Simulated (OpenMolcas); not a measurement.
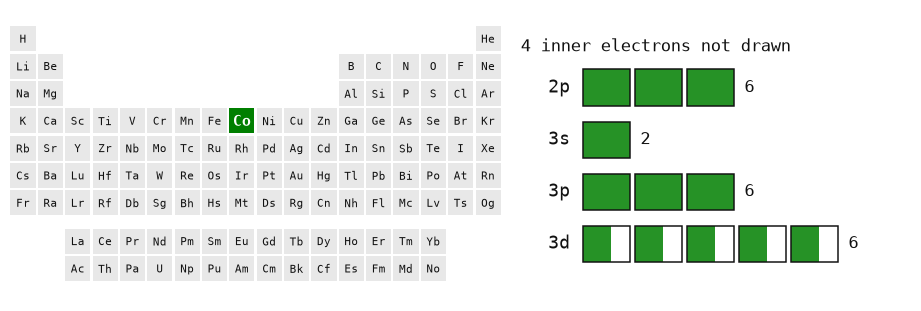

Left, the place of cobalt in the periodic table; right, the outer shells of the leading configuration of the lowest level: a box for each of the 2l + 1 orbitals, shaded by the share of the shell that is filled, with the electron count at the right.

# Multiconfigurational calculation for Co³⁺ (part 1 of 2)

- system: Co³⁺, among 5 point charges of −1.6 e at 1.97 Å, square pyramid (C4v), axial distortion 1.15, whose field is part of the energies.
- method: state-averaged CASSCF, active space 6 electrons in the shell 3d, basis ANO-RCC-VDZP, DKH2 scalar Hamiltonian, spin-orbit coupling by RASSI with atomic mean-field integrals (OpenMolcas)

### The input
```
&GATEWAY
Coord
1

Co 0.0 0.0 0.0
Basis=ANO-RCC-VDZP
Group=NoSym
NoMove
AngMom=0.0 0.0 0.0
AMFI
XField
5 Angstrom 0
1.970000 0.000000 0.000000 -1.600000
0.000000 1.970000 0.000000 -1.600000
-1.970000 0.000000 0.000000 -1.600000
0.000000 -1.970000 0.000000 -1.600000
0.000000 0.000000 2.265500 -1.600000
&SEWARD
&RASSCF
FileOrb=start.orb
Symmetry=1
Spin=5
nActEl=6 0 0
Inactive=9
Ras2=5
CIRoot=5 5 1
SDav=5
CIMx=300
Iter=120 100
PrWF=0.3
OrbListing=Nothing
MaxOrb=0
>>> COPY $Project.JobIph JOB001
&RASSCF
FileOrb=start.orb
Symmetry=1
Spin=3
nActEl=6 0 0
Inactive=9
Ras2=5
CIRoot=45 45 1
SDav=45
CIMx=300
Iter=120 100
PrWF=0.3
OrbListing=Nothing
MaxOrb=0
>>> COPY $Project.JobIph JOB002
&RASSCF
FileOrb=start.orb
Symmetry=1
Spin=1
nActEl=6 0 0
Inactive=9
Ras2=5
CIRoot=50 50 1
SDav=50
CIMx=300
Iter=120 100
PrWF=0.3
OrbListing=Nothing
MaxOrb=0
>>> COPY $Project.JobIph JOB003
&RASSI
NrOfJobIphs=3 5 45 50
1 2 3 4 5
1 2 3 4 5 6 7 8 9 10 11 12 13 14 15 16 17 18 19 20 21 22 23 24 25 26 27
28 29 30 31 32 33 34 35 36 37 38 39 40 41 42 43 44 45
1 2 3 4 5 6 7 8 9 10 11 12 13 14 15 16 17 18 19 20 21 22 23 24 25 26 27
28 29 30 31 32 33 34 35 36 37 38 39 40 41 42 43 44 45 46 47 48 49 50
IphNames
JOB001
JOB002
JOB003
EJob
SpinOrbit
DIPRint=1.0
SOCoupling=1000.0
Subsets=2
Property=9
'ANGMOM' 1 'ANGMOM' 2 'ANGMOM' 3 'MLTPL  1' 1 'MLTPL  1' 2 'MLTPL  1' 3
'AMFI' 1 'AMFI' 2 'AMFI' 3
SOProperty=3
'ANGMOM' 1 'ANGMOM' 2 'ANGMOM' 3
```

The file start.orb holds starting orbitals from an earlier step. A driver script formed the levels outside the program, from RASSI's spin-orbit matrix and the active-space energies, averaged over the components of each term or state.

Hardware: 1 CPU thread, shared host.

Run as:
```bash
OMP_NUM_THREADS=1 MOLCAS_MEM=1689 MOLCAS_PROJECT=a pymolcas a.inp > a.log  # once for each step of the input, in one work folder
```

### The program's output (extracts)
```
--- SEWARD ---
Basis set label: CO.ANO-RCC...5S4P2D1F.

      Electronic valence basis set:
      ------------------
      Associated Effective Charge  27.000000 au
      Associated Actual Charge     27.000000 au
      Nuclear Model: Point charge

      Shell  nPrim  nBasis  Cartesian Spherical Contaminant
         s      21       5        X
         p      15       4        X
         d      10       2                 X
         f       6       1                 X
                  Relativistic Douglas-Kroll-Hess integrals:
                    - DKH order of Hamiltonian: 2
                    - DKH order of Properties : 0
                  Atomic mean-field integrals
--- RASSCF ---
Wave function specifications:
      -----------------------------

      Number of closed shell electrons          18
      Number of electrons in active shells       6
      Max number of holes in RAS1 space          0
      Max nr of electrons in RAS3 space          0
      Number of inactive orbitals                9
      Number of active orbitals                  5
      Number of secondary orbitals              20
      Spin quantum number                      2.0
      State symmetry                             1
Orbital specifications:
      -----------------------

      Symmetry species                           1
                                                 a
      Frozen orbitals                            0
      Inactive orbitals                          9
      Active orbitals                            5
      RAS1 orbitals                              0
      RAS2 orbitals                              5
      RAS3 orbitals                              0
      Secondary orbitals                        20
      Deleted orbitals                           0
      Number of basis functions                 34
      Number of CSFs                             5
      Number of root(s) required                 5
      Iter CI   SX   CI       RASSCF       Energy    max ROT     max BLB   max BLB  Level Ln srch  Step   QN
          iter iter root      energy       change     param      element    value   shift minimum  type update
 Nr of preliminary CI iterations:   1
      Total energies have been shifted. Add                -1000.00 au
        1   1    8    0  -395.79006212    0.00E+00  -1.80E-01*  14  27 1  5.27E-01*  0.00   0.00    SX    NO
        2   1    8    0  -396.07539087   -2.85E-01*  6.47E-02    9  22 1  3.55E-01*  0.30   0.00    SX    NO
        3   1    8    0  -396.11941862   -4.40E-02*  4.02E-02    7  20 1 -1.29E-01*  0.06   0.00    SX    NO
        4   1    8    0  -396.12737092   -7.95E-03* -2.51E-02    9  22 1  8.91E-02*  0.19   0.00    SX    NO
        5   1    7    0  -396.13111589   -3.74E-03* -9.12E-03    8  21 1 -5.34E-02*  0.11   0.63    QN   YES
        6   1    6    0  -396.13317306   -2.06E-03* -2.72E-04    8  21 1 -1.37E-03*  0.14   1.02    QN   YES
        7   1    5    0  -396.13317399   -9.29E-07*  5.92E-05    8  21 1 -8.59E-05   0.14   1.06    QN   YES
        8   1    4    0  -396.13317400   -1.44E-08* -1.28E-05   12  25 1 -1.79E-05   0.14   1.10    QN   YES
        9   1    3    0  -396.13317400   -5.21E-10  -2.27E-06    9  22 1  3.14E-06   0.14   0.95    QN   YES
      Convergence after  9 iterations
       10   1    3    0  -396.13317400   -8.64E-12  -2.27E-06   12  16 1 -2.50E-07   0.14   0.95    QN   YES
      Natural orbitals and occupation numbers for root  1
      sym 1:   1.000000   1.000000   2.000000   1.000000   1.000000
      Natural orbitals and occupation numbers for root  2
      sym 1:   2.000000   1.000000   1.000000   1.000000   1.000000
      Natural orbitals and occupation numbers for root  3
      sym 1:   1.000000   2.000000   1.000000   1.000000   1.000000
::    RASSCF root number  1 Total energy:  -1396.14620232
::    RASSCF root number  2 Total energy:  -1396.14350784
::    RASSCF root number  3 Total energy:  -1396.14350784
::    RASSCF root number  4 Total energy:  -1396.12337084
::    RASSCF root number  5 Total energy:  -1396.10928118
--- RASSCF ---
Wave function specifications:
      -----------------------------

      Number of closed shell electrons          18
      Number of electrons in active shells       6
      Max number of holes in RAS1 space          0
      Max nr of electrons in RAS3 space          0
      Number of inactive orbitals                9
      Number of active orbitals                  5
      Number of secondary orbitals              20
      Spin quantum number                      1.0
      State symmetry                             1
Orbital specifications:
      -----------------------

      Symmetry species                           1
                                                 a
      Frozen orbitals                            0
      Inactive orbitals                          9
      Active orbitals                            5
      RAS1 orbitals                              0
      RAS2 orbitals                              5
      RAS3 orbitals                              0
      Secondary orbitals                        20
      Deleted orbitals                           0
      Number of basis functions                 34
      Number of CSFs                            45
      Number of root(s) required                45
      Iter CI   SX   CI       RASSCF       Energy    max ROT     max BLB   max BLB  Level Ln srch  Step   QN
          iter iter root      energy       change     param      element    value   shift minimum  type update
 Nr of preliminary CI iterations:   1
      Total energies have been shifted. Add                -1000.00 au
        1   1    7    0  -395.95434073    0.00E+00  -9.43E-03   14  27 1 -2.21E-02*  0.13   0.00    SX    NO
        2   1    7    0  -395.95496295   -6.22E-04* -4.13E-03    8  20 1 -2.02E-02*  0.11   0.00    SX    NO
        3   1    7    0  -395.95508367   -1.21E-04* -3.03E-03    7  22 1  9.74E-03*  0.12   0.00    SX    NO
        4   1    7    0  -395.95513200   -4.83E-05* -1.91E-03    8  20 1 -6.90E-03*  0.11   0.00    SX    NO
        5   1    7    0  -395.95515183   -1.98E-05* -7.55E-04    8  20 1  4.39E-03*  0.12   0.61    QN   YES
        6   1    4    0  -395.95516652   -1.47E-05*  6.07E-06   12  25 1 -1.76E-05   0.12   1.01    QN   YES
        7   1    3    0  -395.95516652   -6.15E-10   7.09E-07    9  21 1 -2.58E-06   0.12   1.04    QN   YES
      Convergence after  7 iterations
        8   1    3    0  -395.95516652   -6.37E-12   7.09E-07    8  20 1 -4.68E-07   0.12   1.04    QN   YES
      Natural orbitals and occupation numbers for root  1
      sym 1:   1.222088   1.724576   0.392553   1.567820   1.092963
      Natural orbitals and occupation numbers for root  2
      sym 1:   1.724576   1.222088   1.092963   1.567820   0.392553
      Natural orbitals and occupation numbers for root  3
      sym 1:   1.002040   0.364384   1.002040   1.766995   1.864542
::    RASSCF root number  1 Total energy:  -1396.02932743
::    RASSCF root number  2 Total energy:  -1396.02932743
::    RASSCF root number  3 Total energy:  -1396.02729168
::    RASSCF root number  4 Total energy:  -1396.02491303
::    RASSCF root number  5 Total energy:  -1396.02401496
::    RASSCF root number  6 Total energy:  -1396.02401496
::    RASSCF root number  7 Total energy:  -1396.02244538
::    RASSCF root number  8 Total energy:  -1396.01964281
::    RASSCF root number  9 Total energy:  -1396.01914745
::    RASSCF root number 10 Total energy:  -1396.01914745
::    RASSCF root number 11 Total energy:  -1396.01872742
::    RASSCF root number 12 Total energy:  -1396.00955135
::    RASSCF root number 13 Total energy:  -1396.00955135
::    RASSCF root number 14 Total energy:  -1396.00801893
::    RASSCF root number 15 Total energy:  -1396.00469801
::    RASSCF root number 16 Total energy:  -1396.00401040
::    RASSCF root number 17 Total energy:  -1396.00184598
::    RASSCF root number 18 Total energy:  -1396.00184598
::    RASSCF root number 19 Total energy:  -1395.99673616
::    RASSCF root number 20 Total energy:  -1395.99673616
::    RASSCF root number 21 Total energy:  -1395.99541037
::    RASSCF root number 22 Total energy:  -1395.99083605
::    RASSCF root number 23 Total energy:  -1395.98715073
::    RASSCF root number 24 Total energy:  -1395.98715073
::    RASSCF root number 25 Total energy:  -1395.98702831
::    RASSCF root number 26 Total energy:  -1395.97861813
::    RASSCF root number 27 Total energy:  -1395.97861813
::    RASSCF root number 28 Total energy:  -1395.97828906
::    RASSCF root number 29 Total energy:  -1395.97794634
::    RASSCF root number 30 Total energy:  -1395.97677466
--- RASSCF ---
Wave function specifications:
      -----------------------------

      Number of closed shell electrons          18
      Number of electrons in active shells       6
      Max number of holes in RAS1 space          0
      Max nr of electrons in RAS3 space          0
      Number of inactive orbitals                9
      Number of active orbitals                  5
      Number of secondary orbitals              20
      Spin quantum number                      0.0
      State symmetry                             1
Orbital specifications:
      -----------------------

      Symmetry species                           1
                                                 a
      Frozen orbitals                            0
      Inactive orbitals                          9
      Active orbitals                            5
      RAS1 orbitals                              0
      RAS2 orbitals                              5
      RAS3 orbitals                              0
      Secondary orbitals                        20
      Deleted orbitals                           0
      Number of basis functions                 34
      Number of CSFs                            50
      Number of root(s) required                50
      Iter CI   SX   CI       RASSCF       Energy    max ROT     max BLB   max BLB  Level Ln srch  Step   QN
          iter iter root      energy       change     param      element    value   shift minimum  type update
 Nr of preliminary CI iterations:   1
      Total energies have been shifted. Add                -1000.00 au
        1   1    7    0  -395.86657513    0.00E+00  -4.42E-03   11  24 1 -9.37E-03*  0.11   0.00    SX    NO
        2   1    7    0  -395.86672661   -1.51E-04* -2.03E-03    7  22 1 -1.02E-02*  0.10   0.00    SX    NO
        3   1    7    0  -395.86675773   -3.11E-05* -1.50E-03    7  22 1  5.16E-03*  0.11   0.00    SX    NO
        4   1    6    0  -395.86677070   -1.30E-05* -9.74E-04    7  22 1 -3.70E-03*  0.10   0.00    SX    NO
        5   1    6    0  -395.86677634   -5.64E-06* -3.91E-04    7  22 1  2.42E-03*  0.10   0.60    QN   YES
        6   1    4    0  -395.86678084   -4.50E-06* -1.65E-06   11  24 1 -5.19E-06   0.10   1.00    QN   YES
        7   1    3    0  -395.86678084   -7.44E-11  -2.32E-07    8  20 1 -1.06E-06   0.10   1.06    QN   YES
      Convergence after  7 iterations
        8   1    3    0  -395.86678084   -1.14E-12  -2.32E-07    8  20 1 -1.55E-07   0.10   1.06    QN   YES
      Natural orbitals and occupation numbers for root  1
      sym 1:   1.377769   1.970360   1.005135   1.005135   0.641602
      Natural orbitals and occupation numbers for root  2
      sym 1:   1.268650   1.983976   1.000457   1.000457   0.746460
      Natural orbitals and occupation numbers for root  3
      sym 1:   1.735056   0.979587   0.444756   1.251003   1.589597
::    RASSCF root number  1 Total energy:  -1395.97407578
::    RASSCF root number  2 Total energy:  -1395.97362390
::    RASSCF root number  3 Total energy:  -1395.97263636
::    RASSCF root number  4 Total energy:  -1395.97263636
::    RASSCF root number  5 Total energy:  -1395.97239745
::    RASSCF root number  6 Total energy:  -1395.96588573
::    RASSCF root number  7 Total energy:  -1395.96387653
::    RASSCF root number  8 Total energy:  -1395.96387653
::    RASSCF root number  9 Total energy:  -1395.96120579
::    RASSCF root number 10 Total energy:  -1395.96007457
::    RASSCF root number 11 Total energy:  -1395.95961389
::    RASSCF root number 12 Total energy:  -1395.95946454
::    RASSCF root number 13 Total energy:  -1395.95946454
::    RASSCF root number 14 Total energy:  -1395.94643441
::    RASSCF root number 15 Total energy:  -1395.94519932
::    RASSCF root number 16 Total energy:  -1395.94519932
::    RASSCF root number 17 Total energy:  -1395.94499073
::    RASSCF root number 18 Total energy:  -1395.94419301
::    RASSCF root number 19 Total energy:  -1395.94412295
::    RASSCF root number 20 Total energy:  -1395.94338344
::    RASSCF root number 21 Total energy:  -1395.94325713
::    RASSCF root number 22 Total energy:  -1395.94325713
::    RASSCF root number 23 Total energy:  -1395.92442933
::    RASSCF root number 24 Total energy:  -1395.92421594
::    RASSCF root number 25 Total energy:  -1395.91159082
::    RASSCF root number 26 Total energy:  -1395.90310684
::    RASSCF root number 27 Total energy:  -1395.90310684
::    RASSCF root number 28 Total energy:  -1395.88859759
::    RASSCF root number 29 Total energy:  -1395.88859759
::    RASSCF root number 30 Total energy:  -1395.88567330
```

(Continued in part 2.) Outcome of the run: converged.

The OpenMolcas run behind this took 25 s of wall time on one thread (processor not recorded).
